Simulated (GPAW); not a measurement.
# How RbCl absorbs and reflects light

Aim: the dielectric function of RbCl, and the optical constants that follow from it. The cell comes from an older database entry, whose edges can differ from later determinations, mostly by under a per cent.

Program: GPAW 26.7.0. Level of theory: DFT, PBE, plane-wave PAW (GPAW data sets), scalar-relativistic, RPA, optical limit. Results are calculated unless marked as measured.

The database entry behind the starting cell differs from later determinations by our own check (about 0.5 % short), so it need not match the best structure at ambient conditions.

### 1. The structure

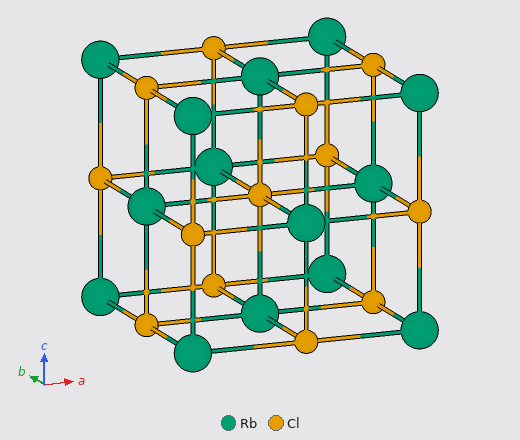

The cell as given, slightly off an axis (rubidium teal, chlorine orange). This picture shows the conventional cell, with its axes. Some periodic images of atoms are drawn too.

### 2. Ground state

First the ground state: is it a metal or has it a gap?

This step: DFT, PBE, plane-wave PAW (GPAW data sets), scalar-relativistic, ground state (GPAW 26.7.0).

gs.py reads:

```python
from ase import Atoms
from ase.dft.bandgap import bandgap
from gpaw import GPAW, PW, FermiDirac

atoms = Atoms(['Rb', 'Cl'],
              cell=[[0.000000000000, 3.274000000000, 3.274000000000],
                    [3.274000000000, 0.000000000000, 3.274000000000],
                    [3.274000000000, 3.274000000000, 0.000000000000]],
              scaled_positions=[[0.000000000000, 0.000000000000, 0.000000000000],
                                [0.500000000000, 0.500000000000, 0.500000000000]],
              pbc=[True, True, True])
atoms.calc = GPAW(mode=PW(500), xc='PBE', kpts={'size': (6, 6, 6), 'gamma': True},
                  occupations=FermiDirac(0.05), maxiter=150, txt='gs.txt')
print('energy (eV)', atoms.get_potential_energy())
print('Fermi level (eV)', atoms.calc.get_fermi_level())
print('valence electrons', atoms.calc.get_number_of_electrons())
print('gap (eV)', bandgap(atoms.calc, output=None)[0])
print('direct gap (eV)', bandgap(atoms.calc, direct=True, output=None)[0])
atoms.calc.write('gs.gpw')
```

The run is started by

```console
OMP_NUM_THREADS=1 python gs.py
```

Numbers of over 12 decimals in the logs are rounded to 6 here.

Log:

```text
__  _  _
 | _ |_)|_||  |
 |__||  | ||/\| - 26.7.0

Versions:
  Python: 3.12.14
  ASE:    3.29.0
  Numpy:  2.5.5
  Scipy:  1.18.1
  Libxc:  7.0.0

Input parameters:
  mode=PW(ecut=500.0),
  kpts=MonkhorstPack(size=(6, 6, 6), gamma=True),
  maxiter=150,
  occupations=Occupations(name='fermi-dirac', width=0.05, fixmagmom=False),
  xc=XC(name='PBE')

Diagonalizing LCAO Hamiltonian
Converting LCAO to pw mode

                 Cl

       Rb

Atoms  # Å, Bohr magnetons
|   | symbol |        x |        y |        z |    initial magnetic moments |
| 0 |     Rb | 0.000000 | 0.000000 | 0.000000 | ( 0.0000,  0.0000,  0.0000) |
| 1 |     Cl | 3.274000 | 3.274000 | 3.274000 | ( 0.0000,  0.0000,  0.0000) |

Unit cell  # Å
| periodic |        x |        y |        z |  lengths |    angles |
|      yes | 0.000000 | 3.274000 | 3.274000 | 4.630135 | 60.000000 |
|      yes | 3.274000 | 0.000000 | 3.274000 | 4.630135 | 60.000000 |
|      yes | 3.274000 | 3.274000 | 0.000000 | 4.630135 | 60.000000 |

Number of symmetries: 48
Symmetry operations  # r_c * U_cc + t_c -> r_c
|    | kind |            matrix            |
|  0 |  σ   |  1, 0, 0,  1, 0,-1,  1,-1, 0 |
|  1 |  C2  |  1, 0, 0,  1,-1, 0,  1, 0,-1 |
|  2 |  E   |  1, 0, 0,  0, 1, 0,  0, 0, 1 |
|  3 |  σ   |  1, 0, 0,  0, 0, 1,  0, 1, 0 |
|  4 |  C4  |  1, 0,-1,  1, 0, 0,  1,-1, 0 |
|  5 |  S6  |  1, 0,-1,  1,-1, 0,  1, 0, 0 |
|  6 |  σ   |  1, 0,-1,  0, 1,-1,  0, 0,-1 |
|  7 |  C3  |  1, 0,-1,  0, 0,-1,  0, 1,-1 |
|  8 |  S6  |  1,-1, 0,  1, 0, 0,  1, 0,-1 |
|  9 |  C4  |  1,-1, 0,  1, 0,-1,  1, 0, 0 |
| 10 |  C3  |  1,-1, 0,  0,-1, 1,  0,-1, 0 |
| 11 |  σ   |  1,-1, 0,  0,-1, 0,  0,-1, 1 |
| 12 |  σ   |  0, 1, 0,  1, 0, 0,  0, 0, 1 |
| 13 |  C4  |  0, 1, 0,  0, 1,-1, -1, 1, 0 |
| 14 |  C3  |  0, 1, 0,  0, 0, 1,  1, 0, 0 |
| 15 |  S6  |  0, 1, 0, -1, 1, 0,  0, 1,-1 |
| 16 |  C2  |  0, 1,-1,  1, 0,-1,  0, 0,-1 |
| 17 |  σ   |  0, 1,-1,  0, 1, 0, -1, 1, 0 |
| 18 |  S4  |  0, 1,-1,  0, 0,-1,  1, 0,-1 |
| 19 |  C4  |  0, 1,-1, -1, 1, 0,  0, 1, 0 |
| 20 |  C3  |  0, 0, 1,  1, 0, 0,  0, 1, 0 |
| 21 |  σ   |  0, 0, 1,  0, 1, 0,  1, 0, 0 |
| 22 |  S6  |  0, 0, 1,  0,-1, 1, -1, 0, 1 |
| 23 |  C4  |  0, 0, 1, -1, 0, 1,  0,-1, 1 |
| 24 |  S4  |  0, 0,-1,  1, 0,-1,  0, 1,-1 |
| 25 |  C3  |  0, 0,-1,  0, 1,-1,  1, 0,-1 |
| 26 |  C2  |  0, 0,-1,  0,-1, 0, -1, 0, 0 |
| 27 |  S6  |  0, 0,-1, -1, 0, 0,  0,-1, 0 |
| 28 |  S4  |  0,-1, 1,  1,-1, 0,  0,-1, 0 |
| 29 |  C4  |  0,-1, 1,  0, 0, 1, -1, 0, 1 |
| 30 |  C2  |  0,-1, 1,  0,-1, 0,  1,-1, 0 |
| 31 |  σ   |  0,-1, 1, -1, 0, 1,  0, 0, 1 |
| 32 |  C3  |  0,-1, 0,  1,-1, 0,  0,-1, 1 |
| 33 |  S6  |  0,-1, 0,  0, 0,-1, -1, 0, 0 |
| 34 |  S4  |  0,-1, 0,  0,-1, 1,  1,-1, 0 |
| 35 |  C2  |  0,-1, 0, -1, 0, 0,  0, 0,-1 |
| 36 |  C2  | -1, 1, 0,  0, 1, 0,  0, 1,-1 |
| 37 |  S6  | -1, 1, 0,  0, 1,-1,  0, 1, 0 |
| 38 |  S4  | -1, 1, 0, -1, 0, 1, -1, 0, 0 |
| 39 |  C3  | -1, 1, 0, -1, 0, 0, -1, 0, 1 |
| 40 |  S6  | -1, 0, 1,  0, 0, 1,  0,-1, 1 |
| 41 |  C2  | -1, 0, 1,  0,-1, 1,  0, 0, 1 |
| 42 |  C3  | -1, 0, 1, -1, 1, 0, -1, 0, 0 |
| 43 |  S4  | -1, 0, 1, -1, 0, 0, -1, 1, 0 |
| 44 |  C2  | -1, 0, 0,  0, 0,-1,  0,-1, 0 |
| 45 |  i   | -1, 0, 0,  0,-1, 0,  0, 0,-1 |
| 46 |  σ   | -1, 0, 0, -1, 1, 0, -1, 0, 1 |
| 47 |  C2  | -1, 0, 0, -1, 0, 1, -1, 1, 0 |

BZ-sampling:
  Number of BZ points: 216
  Number of IBZ points: 16

  Monkhorst-Pack size: [6, 6, 6]
  Monkhorst-Pack shift: [0.083333, 0.083333, 0.083333]

K-points  # in reciprocal-cell coordinates
|     |                                coordinates |     weight |
|   0 | (  0.00000000,   0.00000000,   0.00000000) | 0.00462963 |
|   1 | (  0.16666667,   0.16666667,   0.00000000) | 0.02777778 |
|   2 | (  0.16666667,   0.16666667,   0.16666667) | 0.03703704 |
|   3 | (  0.33333333,   0.16666667,   0.16666667) | 0.05555556 |
|   4 | (  0.33333333,   0.33333333,  -0.33333333) | 0.05555556 |
|   5 | (  0.33333333,   0.33333333,   0.00000000) | 0.02777778 |
|   6 | (  0.33333333,   0.33333333,   0.16666667) | 0.11111111 |
|   7 | (  0.33333333,   0.33333333,   0.33333333) | 0.03703704 |
|   8 | (  0.50000000,   0.33333333,  -0.33333333) | 0.11111111 |
|   9 | (  0.50000000,   0.33333333,  -0.16666667) | 0.05555556 |
| ... |                                            |            |
|  15 | (  0.50000000,   0.50000000,   0.50000000) | 0.01851852 |

Plane wave coefficients: 1807
Cutoff: 500.0 eV

Spin-components: 1 (collinear spins)
Bands:           9
Projectors:      10
Spin-degeneracy: 2
Datatype:        complex128

Parallelization:
  kpt:    1
  domain: 1
  band:   1

Density:
  Valence electrons: 16.0
  Components: 1
  Grid points: [24 24 24]
  Charge: 0.0  # |e|

Potential:
  Grid points: [24 24 24]

species:
  Rb:
    name:    Rubidium
    id:
    Z:       37.0
    valence: 9
    core:    28
    charge:  0.0  # [|e|]
    compensation charges:
      type: gauss
      rc: 0.38  # [Å]
      lmax: 2
    cutoffs:
      filter: 2.43  # [Å]
      core: 1.99  # [Å]
    projectors
    | kind |    occ | energy [eV] | rcut [Å] |
    |   4s |  2.000 |     -31.879 |    1.376 |
    |   5s |  1.000 |      -2.231 |    1.376 |
    |   4p |  6.000 |     -15.966 |    1.270 |
    |    p |        |      11.245 |    1.270 |
    |    d |        |       0.000 |    1.217 |

    Using partial waves for Rb as LCAO basis

  Cl:
    name:    Chlorine
    id:
    Z:       17.0
    valence: 7
    core:    10
    charge:  0.0  # [|e|]
    compensation charges:
      type: gauss
      rc: 0.25  # [Å]
      lmax: 2
    cutoffs:
      filter: 1.40  # [Å]
      core: 1.49  # [Å]
    projectors
    | kind |    occ | energy [eV] | rcut [Å] |
    |   3s |  2.000 |     -20.689 |    0.794 |
    |   3p |  5.000 |      -8.594 |    0.794 |
    |    s |        |       6.523 |    0.794 |
    |    p |        |      18.617 |    0.794 |
    |    d |        |       0.000 |    0.794 |

    Using partial waves for Cl as LCAO basis

Reference energy: -93658.301819  # eV

eigensolver:
  PPCG
  Converge bands: occupied
  niter=2

density mixing:
  MSR1-Mixer
  Pratt-step length: 0.05
  Maximum mixing coefficient: 0.75
  Old densities: 10
  SVD Regularization: 0.005
  Good broyden scale: 1.0
  Trust region scale: 1.0
  Backstep threshold: 4.0
  History deletion threshold: 6.0
  Fourier metric: weight=20.0, sigma=0.015

occupation numbers:
  Fermi-Dirac:
    width: 0.0500  # eV

poisson solver:
  ecut: 4000.0  # eV

xc functional:
  name: PBE with 2 nearest neighbor stencil

convergence criteria:
- Maximum [total energy] change in last 3 cyles: 0.0005 eV / valence electron
- Maximum integral of absolute [dens]ity change: 0.0001 electrons / valence electron
- Maximum integral of absolute [eigenst]ate change: 4e-08 eV^2 / valence electron
maximum number of iterations: 150

SCF iterations
|iter     |      energy | eigst |  dens |
|iter:   1||   -6.816120 | -0.94 |       |
|iter:   2||   -6.767611 | -2.70 | -1.25 |
|iter:   3||   -6.590613 | -1.51 | -1.28 |
|iter:   4||   -6.598649 | -3.12 | -1.71 |
|iter:   5||   -6.601923 | -3.93 | -2.10 |
|iter:   6||   -6.602069c| -5.23 | -2.95 |
|iter:   7||   -6.602088c| -6.17 | -3.41 |
|iter:   8||   -6.602089c| -7.21 | -4.20c|
|iter:   9||   -6.602089c| -7.69c| -5.04c|

Converged in 9 steps
SCF loop duration: 4.368 s (0.485 s/step)
Energy contributions relative to reference atoms: (reference = -93658.301819)

Energy contributions:
  Kinetic:           9.298934
  Coulomb:          -8.665311
  Zero:             -0.035058
  External:          0.000000
  Xc:               -7.200653
  Entropy:           0.000000
  Spinorbit:         0.000000
  ----------------------------
  Free energy:      -6.602089
  Extrapolated:     -6.602089

dipole moment: (-25.069794, -25.069794, -25.069794)  # |e|*Ang

Fermi level: 1.754
Eigenvalues  # (at kpt = [0.000, 0.000, 0.000])
| band index |      eig [eV] | occ [0-2] |
|          0 |       -24.021 |     2.000 |
|          1 |       -12.151 |     2.000 |
|          2 |        -8.082 |     2.000 |
|          3 |        -8.082 |     2.000 |
|          4 |        -8.082 |     2.000 |
|          5 |        -0.142 |     2.000 |
|          6 |        -0.142 |     2.000 |
|          7 |        -0.142 |     2.000 |
|          8 |         4.908 |     0.000 |

Gap: 5.050 eV
Transition (v -> c):
  (s=0, k=0, n=7, [0.00, 0.00, 0.00]) -> (s=0, k=0, n=8, [0.00, 0.00, 0.00])
No difference between direct/indirect transitions

--- standard output ---
energy (eV) -6.602089
Fermi level (eV) 1.753637
valence electrons 16.0
gap (eV) 5.050317
direct gap (eV) 5.050317
```

Run time: 5.8 s. Hardware: 1 thread of Arm Neoverse V1, shared host; peak memory 0.14 GiB.

Numbers from this step:

- energy: -6.602 eV
- Fermi energy: 1.754 eV
- gap on the k-mesh: 5.050 eV
- direct gap on the mesh: 5.050 eV
- electrons: 16

There is a gap, 5.05 eV on this mesh (points off the mesh can give less), so no carriers' term is needed.

### 3. Bands for the response

The response needs many more empty bands than the density does.

This step: DFT, PBE, plane-wave PAW (GPAW data sets), scalar-relativistic, bands at fixed density (GPAW 26.7.0).

nscf.py reads:

```python
from ase.dft.bandgap import bandgap
from gpaw import GPAW, FermiDirac

calc = GPAW('gs.gpw').fixed_density(kpts={'size': (9, 9, 9), 'gamma': True}, nbands=47, convergence={'bands': 41},
                                    occupations=FermiDirac(0.001), txt='nscf.txt')
print('gap (eV)', bandgap(calc, output=None)[0])
print('direct gap (eV)', bandgap(calc, direct=True, output=None)[0])
print('top band over the Fermi level (eV)', min(calc.get_eigenvalues(kpt=k)[40] for k in range(len(calc.get_ibz_k_points()))) - calc.get_fermi_level())
calc.write('full.gpw', mode='all')
```

The run is started by

```console
OMP_NUM_THREADS=1 python nscf.py
```

Log:

```text
Diagonalizing LCAO Hamiltonian
Converting LCAO to pw mode
convergence criteria:
- Maximum integral of absolute [eigenst]ate change: 4e-08 eV^2 / valence electron
maximum number of iterations: 150

SCF iterations
|iter     |      energy | eigst |  dens |
|iter:   1||             | +3.77 |       |
|iter:   2||             | +2.43 |       |
|iter:   3||             | +1.38 |       |
|iter:   4||             | +0.26 |       |
|iter:   5||             | -0.86 |       |
|iter:   6||             | -1.86 |       |
|iter:   7||             | -2.84 |       |
|iter:   8||             | -3.68 |       |
|iter:   9||             | -4.48 |       |
|iter:  10||             | -5.05 |       |
|iter:  11||             | -5.60 |       |
|iter:  12||             | -6.11 |       |
|iter:  13||             | -6.64 |       |
|iter:  14||             | -7.12 |       |
|iter:  15||             | -7.54c|       |
SCF steps: 15
  __  _  _
 | _ |_)|_||  |
 |__||  | ||/\| - 26.7.0

Versions:
  Python: 3.12.14
  ASE:    3.29.0
  Numpy:  2.5.5
  Scipy:  1.18.1
  Libxc:  7.0.0

Input parameters:
  mode=PW(ecut=500.0),
  convergence={'bands': 41},
  gpts=array([24, 24, 24]),
  kpts=MonkhorstPack(size=(9, 9, 9), gamma=True),
  maxiter=150,
  nbands=47,
  occupations=Occupations(name='fermi-dirac', width=0.001, fixmagmom=False),
  parallel={},
  xc=XC(name='PBE')

--- standard output ---
gap (eV) 5.050317
direct gap (eV) 5.050317
top band over the Fermi level (eV) 30.259750
```

The job ended after 72 s (1 thread; peak memory 0.2 GiB).

### 4. Dielectric function, RPA

Local fields let the induced charge screen the field inside the cell, which as a rule lowers ε, most along directions where the density is uneven.

This step: DFT, PBE, plane-wave PAW (GPAW data sets), scalar-relativistic, RPA, optical limit (GPAW 26.7.0).

df.py reads:

```python
from gpaw.response.df import DielectricFunction

df = DielectricFunction('full.gpw', frequencies={'type': 'nonlinear', 'domega0': 0.03, 'omega2': 8},
                        ecut=50,
                        eta=0.15,
                        nbands=41,
                        txt='df.txt')
for direction in ['x']:
    df.get_dielectric_function(xc='RPA', direction=direction, filename=f'df_{direction}.csv')
```

The run is started by

```console
OMP_NUM_THREADS=1 python df.py
```

Log:

```text
Using integrator: PointIntegrator
NonLinearFrequencyDescriptor(from 0.000 to 59.487 eV, 487 points)
Nonperiodic BCs:  [False False False]
Using integrator: PointIntegrator
NonLinearFrequencyDescriptor(from 0.000 to 59.487 eV, 487 points)
Nonperiodic BCs:  [False False False]

Calculating chi0 body with:
    Ground state adapter containing:
    Number of spins: 1
    Number of kpoints: 729
    Number of irreducible kpoints: 35
    Number of completely occupied states: 8
    Number of partially occupied states: 8

    Linear response parametrization:
    q_c: [0.0, 0.0, 0.0]
    Number of frequency points: 487
    Planewave cutoff: 50.0
    Number of bands: 41
    Number of planewaves: 59
    Broadening (eta): 0.15

Integrating chi0 body.

Symmetries of q_c:
    Direct symmetries (Uq -> q): 48
    Indirect symmetries (TUq -> q): 0
In total 48 allowed symmetries.

35 groups of equivalent kpoints. 95.198903% reduction.

Integral kind: spectral function

Calculating chi0 optical extensions with:
    Ground state adapter containing:
    Number of spins: 1
    Number of kpoints: 729
    Number of irreducible kpoints: 35
    Number of completely occupied states: 8
    Number of partially occupied states: 8

    Linear response parametrization:
    Number of frequency points: 487
    Planewave cutoff: 50.0
    Number of bands: 41
    Number of planewaves: 59
    Broadening (eta): 0.15
Integrating chi0 head and wings.

Symmetries of q_c:
    Direct symmetries (Uq -> q): 48
    Indirect symmetries (TUq -> q): 0
In total 48 allowed symmetries.

35 groups of equivalent kpoints. 95.198903% reduction.

Integral kind: spectral function wings
```

Run time: 9.4 s. Hardware: 1 thread; peak memory 0.28 GiB.

This step gave:

```
electronic dielectric constant ε∞, mean over x, y and z (by symmetry where fewer were run) : 2.195
main peak of Im epsilon, first axis                                                        : 10.71 eV
```

Values under the direct gap are tails of Lorentzian lines. The Im ε, E ∥ x by photon energy; read off at these points:

```tsv
photon energy (eV)	Im ε, E ∥ x
0.00	0
0.50	0.00182
1.00	0.00373
1.50	0.00583
2.00	0.00828
2.50	0.0113
3.00	0.0152
3.50	0.0208
4.00	0.0297
4.50	0.0483
5.00	0.135
5.50	0.442
6.00	0.701
6.50	0.803
7.00	1.30
7.50	1.61
7.91	2.22
8.00	2.18
8.50	1.56
9.00	0.820
9.50	1.20
10.00	2.13
10.10	2.27
10.50	2.09
10.74	2.40
11.00	1.97
11.50	1.35
12.00	0.883
12.50	0.728
13.00	0.680
13.50	0.644
```

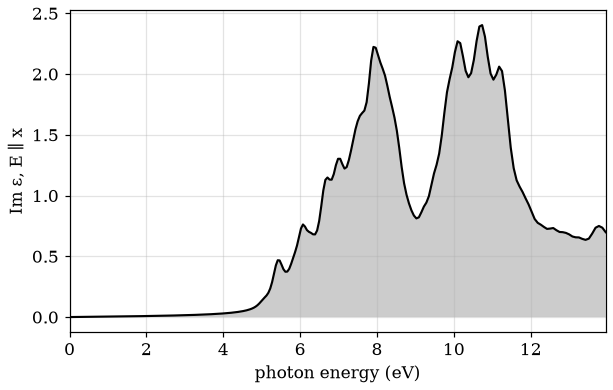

Im ε, E ∥ x against photon energy.

The Re ε, E ∥ x by photon energy:

```tsv
photon energy (eV)	Re ε, E ∥ x
0	2.20
1	2.21
2	2.25
3	2.32
4	2.46
5	2.80
6	3.02
7	2.86
8	2.12
9	1.84
10	2.24
11	0.887
12	0.617
13	1.01
```

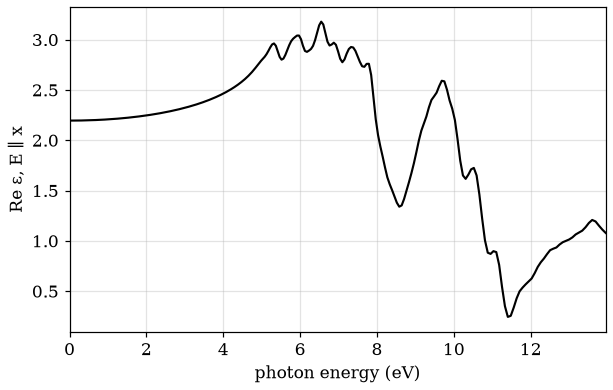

Re ε, E ∥ x against photon energy.

Refractive index n and extinction k against photon energy:

```tsv
photon energy (eV)	n	k
0	1.48	0
1	1.49	0.00125
2	1.50	0.00276
3	1.52	0.00499
4	1.57	0.00947
5	1.67	0.0404
6	1.75	0.200
7	1.73	0.376
8	1.61	0.679
9	1.39	0.296
10	1.63	0.653
11	1.24	0.799
12	0.921	0.480
13	1.06	0.322
```

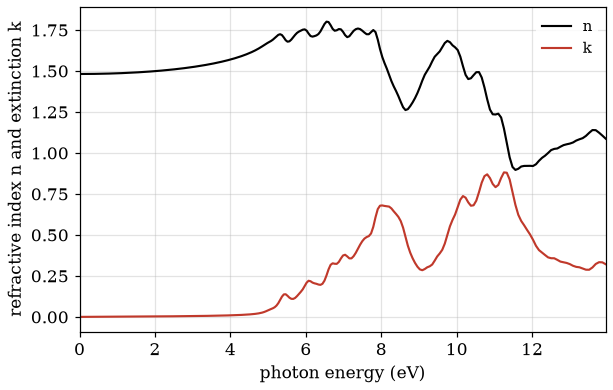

Refractive index n and extinction k against photon energy.

Reflectivity at normal incidence, E ∥ x against photon energy; read off at these points:

```tsv
photon energy (eV)	reflectivity at normal incidence, E ∥ x (%)
0.0	3.77
1.0	3.82
2.0	3.99
3.0	4.31
4.0	4.92
5.0	6.36
6.0	7.91
7.0	8.92
8.0	11.4
9.0	4.12
10.0	11.2
10.8	14.0
11.0	12.3
11.3	15.2
12.0	6.04
13.0	2.46
```

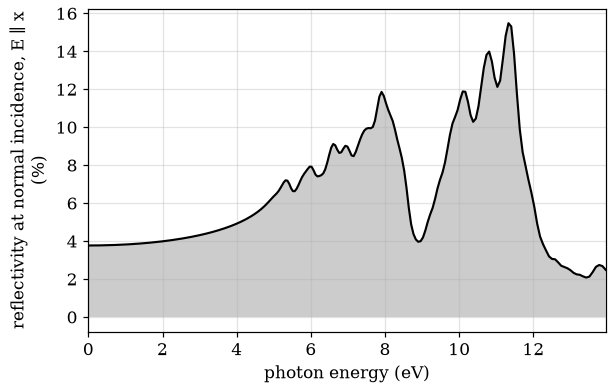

Reflectivity at normal incidence, E ∥ x, plotted against photon energy.

The loss function −Im 1/ε at q → 0, E ∥ x has structure finer than the step of the table below, so its rows give means over 1 eV, whole bins alone (the curve runs from 0 to 14.0 eV). Peaks (eV: height): 8.6: 0.373, 11.6: 0.776.

Values under the direct gap are tails of Lorentzian lines. Loss function −Im 1/ε at q → 0, E ∥ x against energy loss; means over each step:

```tsv
energy loss (eV)	loss function −Im 1/ε at q → 0, E ∥ x
1	7.7e-4
2	0.00165
3	0.00285
4	0.00506
5	0.0226
6	0.0651
7	0.121
8	0.238
9	0.237
10	0.230
11	0.424
12	0.705
13	0.453
```

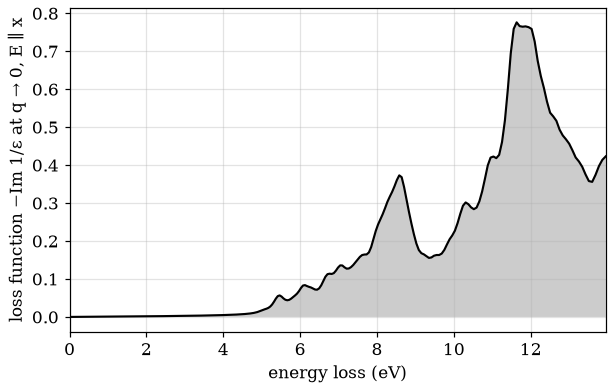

Loss function −Im 1/ε at q → 0, E ∥ x, plotted against energy loss.

At chosen wavelengths:

```tsv
wavelength (nm)	n	k	R (%)	1/α
1550	1.48	0.001	3.8	124 µm
1064	1.49	0.001	3.8	57 µm
633	1.50	0.003	4.0	19 µm
532	1.51	0.003	4.1	13 µm
450	1.52	0.004	4.2	8.3 µm
308	1.57	0.010	4.9	2.5 µm
193	1.76	0.200	8.0	77 nm
```

Below the direct gap, k and the depth come from the tails of the Lorentzian lines, not from transitions.

Rows near the edge hang on the gap, which this functional as a rule makes too small, and phonon-assisted absorption is left out.

### 5. Results

* electronic dielectric constant ε∞, mean over x, y and z (by symmetry where fewer were run) (RPA): 2.20
* main peak of Im epsilon, first axis: 10.7 eV

What this shows: At this level (PBE, RPA) RbCl has ε∞ = 2.20 and n = 1.48 at 1550 nm, and Im ε peaks at 10.7 eV. On the mesh the gap is 5.05 eV and the least direct gap 5.05 eV. Local fields change the static value along x from 2.60 to 2.20 (-16 %). Distinct maxima of Im ε, read by a parabola through the highest points, lie at 7.93 eV (2.2), 10.12 eV (2.3), 10.71 eV (2.4) and 11.19 eV (2.1). Excitons and phonon-assisted transitions are missing; PBE gaps are as a rule too small, which pulls the onset down and ε∞ up. The sum runs over mesh points, so small or evenly spaced maxima can still be ripples of the mesh.

[Machine, clock and banner lines and Python warnings are left out of the logs.]

[Logs are printed without paths, hosts, clocks, repeated set-up lines and the standing remarks that a program may print on its own settings, such as how far it seeks lower states.]

[Hosts, paths, dates, database ids (printed as entryN), source tags and the programs' standing remarks are cut or masked in the printed files.]
